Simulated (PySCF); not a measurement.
# CSeO (carbonyl selenide) at PBE/def2-TZVP

Aim: the vertical ionisation energy of CSeO (carbonyl selenide) at PBE/def2-TZVP, from 2 runs. 

The calculation is run with PySCF 2.14.0.

2 further runs of the same task are left out: 2 set aside as unsound or not needed.

**Experimental background.**

NIST CCCBDB quotes, for the gas: dipole moment 0.75 D.

How close the calculation comes is told below.

## Step 1: The molecule

CSeO has 3 atoms, charge 0, and is taken as a singlet. SMILES: `O=C=[Se]`. The shape is that of a PBE0-D4/def2-TZVP optimisation.

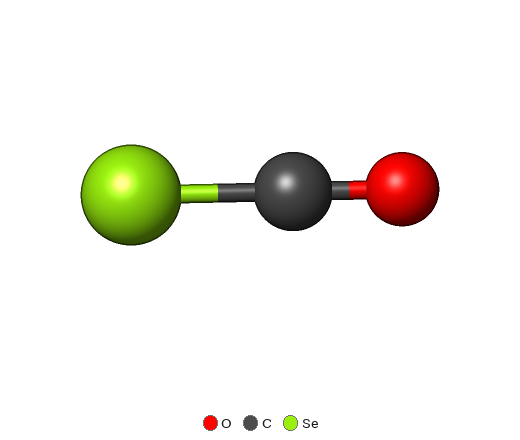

Viewed from a chosen angle; oxygen red, carbon dark grey, selenium green.

## Step 2: A single-point energy at PBE/def2-TZVP

start.xyz reads:

```xyz
3
COSe
O     -0.819960     0.994920    -0.346520
C     -0.114120     0.138480    -0.048230
Se     0.934090    -1.133390     0.394750
```

run.py reads:

```python
# O=C=[Se]
from pyscf import gto, dft

mol = gto.M(
    atom='start.xyz',
    verbose=3,
    max_memory=1860,
    charge=0,
    basis='def2-tzvp',
)

mf = dft.RKS(mol)
mf.xc = 'pbe'
mf.grids.level = 5
mf.conv_tol = 1e-10
mf.kernel()
if not mf.converged:
    mf = mf.newton().run(mf.mo_coeff, mf.mo_occ)

e_tot = mf.e_tot
print(f'total energy: {e_tot:.8f} hartree')
```

On the command line:

```
$ OMP_NUM_THREADS=1 python run.py
```

Standard output:

```text
converged SCF energy = -2514.46898475817
total energy: -2514.46898476 hartree
```

It took 14 s on 1 thread of Arm Neoverse V1, shared host; peak memory 0.57 GiB.

## Step 3: The doublet cation, same level

job.py reads:

```python
from pyscf import gto, dft

system = gto.Mole()
system.atom = [
    ('O', (-0.819960, 0.994920, -0.346520)),
    ('C', (-0.114120, 0.138480, -0.048230)),
    ('Se', (0.934090, -1.133390, 0.394750)),
]
system.max_memory = 1860
system.basis = 'def2-tzvp'
system.spin = 1
system.charge = 1
system.verbose = 4
system.build()

ks = dft.UKS(system, xc='pbe')
ks.grids.level = 5
ks.conv_tol = 1e-10
ks.kernel()
if not ks.converged:
    ks = ks.newton().run(ks.mo_coeff, ks.mo_occ)

e_tot = ks.e_tot
print(f'total energy: {e_tot:.8f} hartree')
```

On the command line:

```
$ OMP_NUM_THREADS=1 python job.py
```

Standard output:

```text
PySCF version 2.14.0

[INPUT] num. atoms = 3
[INPUT] num. electrons = 47
[INPUT] charge = 1
[INPUT] spin (= nelec alpha-beta = 2S) = 1
[INPUT] symmetry False subgroup None
[INPUT] Mole.unit = angstrom
[INPUT] Symbol           X                Y                Z      unit          X                Y                Z       unit  Magmom
[INPUT]  1 O     -0.819960000000   0.994920000000  -0.346520000000 AA   -1.549499833098   1.880126315852  -0.654827896684 Bohr   0.0
[INPUT]  2 C     -0.114120000000   0.138480000000  -0.048230000000 AA   -0.215655545335   0.261689273730  -0.091141490988 Bohr   0.0
[INPUT]  3 Se     0.934090000000  -1.133390000000   0.394750000000 AA    1.765174275695  -2.141796692321   0.745969387672 Bohr   0.0

nuclear repulsion = 135.757233617423
number of shells = 38
number of NR pGTOs = 195
number of NR cGTOs = 110
basis = def2-tzvp
ecp = {}

[... 36 lines left out ...]
WARN: beta  nocc = 23  HOMO -0.279404332334655 >= LUMO -0.279404328246563
[... 1 line left out ...]
WARN: HOMO -0.279404328246565 >= LUMO -0.279404328246563
[... 58 lines left out ...]
converged SCF energy = -2514.08290938421  <S^2> = 0.75401573  2S+1 = 2.0040117
total energy: -2514.08290938 hartree
```

Run time: 29 s. Hardware: 1 thread of Arm Neoverse V1, shared host; peak memory 0.58 GiB.

## Step 4: What came out

At PBE/def2-TZVP:

| quantity | value |
| --- | --- |
| singlet CSeO: total energy | -2514.46898 Eh |
| singlet CSeO: dipole moment | 0.74 D |
| singlet CSeO: HOMO energy | -6.93 eV |
| singlet CSeO: LUMO energy | -1.94 eV |
| singlet CSeO: HOMO–LUMO gap | 5.00 eV |
| doublet cation: total energy | -2514.08291 Eh |
| doublet cation: HOMO energy (highest over α and β) | -14.29 eV |
| doublet cation: LUMO energy (lowest over α and β) | -14.08 eV |
| doublet cation: ⟨S²⟩ | 0.754 |
| vertical ionisation energy (to the doublet cation) | 10.506 eV |

**Reading.** The vertical ionisation energy comes to 10.51 eV (242 kcal/mol). −ε(HOMO) before ionisation, 6.93 eV, is 3.57 eV below this ionisation energy. At PBE/def2-TZVP: Experiment gives 0.75 D for the dipole moment (NIST CCCBDB), so the computed value is 0.01 D (1.4 %) too low. Mulliken charges (doublet cation) run from +0.15 on O1 to +0.66 on Se3.
